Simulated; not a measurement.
Related calculations, starting from GaN (P6_3mc).

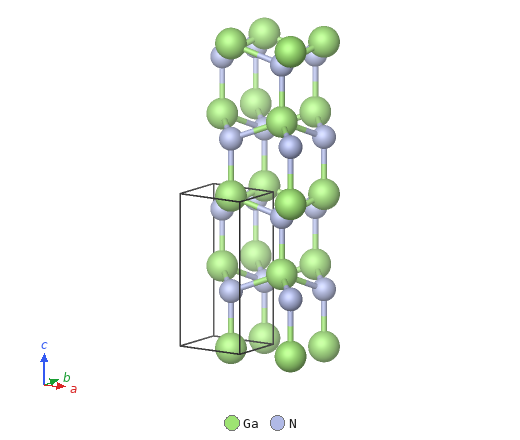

The structure (gallium green, nitrogen light blue). 2×2×2 cells are drawn. Some periodic images of atoms are drawn too.

The database entry behind the starting cell has ideal inner coordinates that were not refined, so it need not match the best structure at ambient conditions.

```yaml
crystal:
  lattice:
    - [3.19000, 0.00000, 0.00000]
    - [-1.59500, 2.76262, 0.00000]
    - [0.00000, 0.00000, 5.18900]
  atoms:
    - { symbol: Ga, position: [0.66667, 0.33333, 0.00000] }
    - { symbol: Ga, position: [0.33333, 0.66667, 0.50000] }
    - { symbol: N, position: [0.66667, 0.33333, 0.37500] }
    - { symbol: N, position: [0.33333, 0.66667, 0.87500] }
```

The cell and positions come from the Crystallography Open Database and are kept as given unless a step says otherwise.

Gaps on one mesh (9×9×4 mesh, 190 empty bands, screening to 150 eV, PAW set soft_1 files) as the start is changed. Program: an electronic-structure code.

```
                                  run  exact-exchange fraction  start gap (eV)  G0W0 gap (eV)
                                  PBE                        0           1.891          3.041
PBE with 10 % screened exact exchange                      0.1           2.376          3.281
PBE with 30 % screened exact exchange                      0.3           3.413          3.744
PBE with 40 % screened exact exchange                      0.4           3.960          3.967
PBE with 60 % screened exact exchange                      0.6           5.102          4.398
```

Fit the last column against the exact-exchange fraction by a straight line and predict the withheld run, PBE with 5 % screened exact exchange (exact-exchange fraction = 0.05). How good is the prediction?

Least squares: the means are x = 0.28 and y = 3.686 eV; Σ(x − x̄)(y − ȳ) = 0.5164 and Σ(x − x̄)² = 0.228, so the slope is 2.265.

G0W0: 3.052 +2.2650 x eV, with an r.m.s. residual of 0.010 eV. It predicts 3.165 eV; the run gave 3.162 eV, a miss of −0.003 eV, 0 % of the range of the series. The miss is well under the scatter of the fit, which is partly luck.

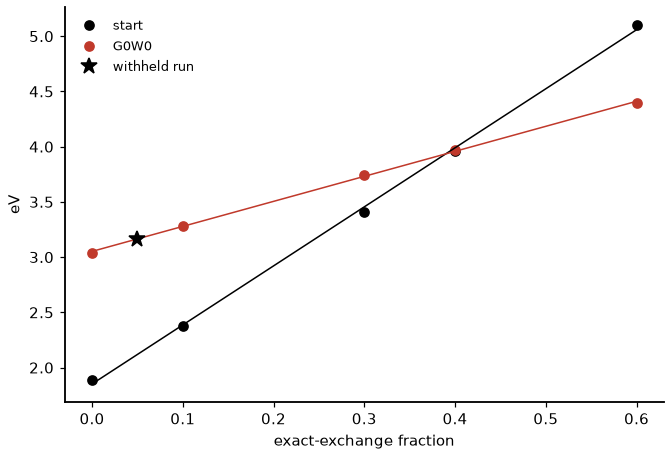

The fit and the withheld run.

The start's gap rises by 5.35 eV per unit and the G0W0 gap by 2.27 eV, 42 % of it: G0W0 removes part of the dependence on its start, not all.

Limits: not at the basis limit; no spin-orbit coupling.

Measured cost of this study's runs, whether or not they are used above (G0W0, GaN, 4 atoms, k-mesh 9×9×4, cutoff 420 eV, 190 empty bands, screening cutoff 150 eV, contour deformation), all on 1 × NVIDIA H100 80GB HBM3 (shared by up to 3 runs) with 4 threads of AMD EPYC 7R13 (Zen 3), shared host:

| level | runs | wall time |
| --- | --- | --- |
| PBE | 1 | 28 s |
| screened hybrid | 5 | 52 to 78 s each |

[Paths, hosts, dates, memory and timing lines, banners, echoed tables and standing remarks are left out of the program output.]

[Logs are printed without paths, hosts, clocks, repeated set-up lines and the standing remarks that a program may print on its own settings, such as how far it seeks lower states.]

[Runs of the session that timed out or met a known fault of the program may be left out.]

[Cells called generated may have been cut or substituted from an entry of the Crystallography Open Database or the Materials Project.]

[Hosts, paths, dates, database ids (printed as entryN), source tags and the programs' standing remarks are cut or masked in the printed files.]
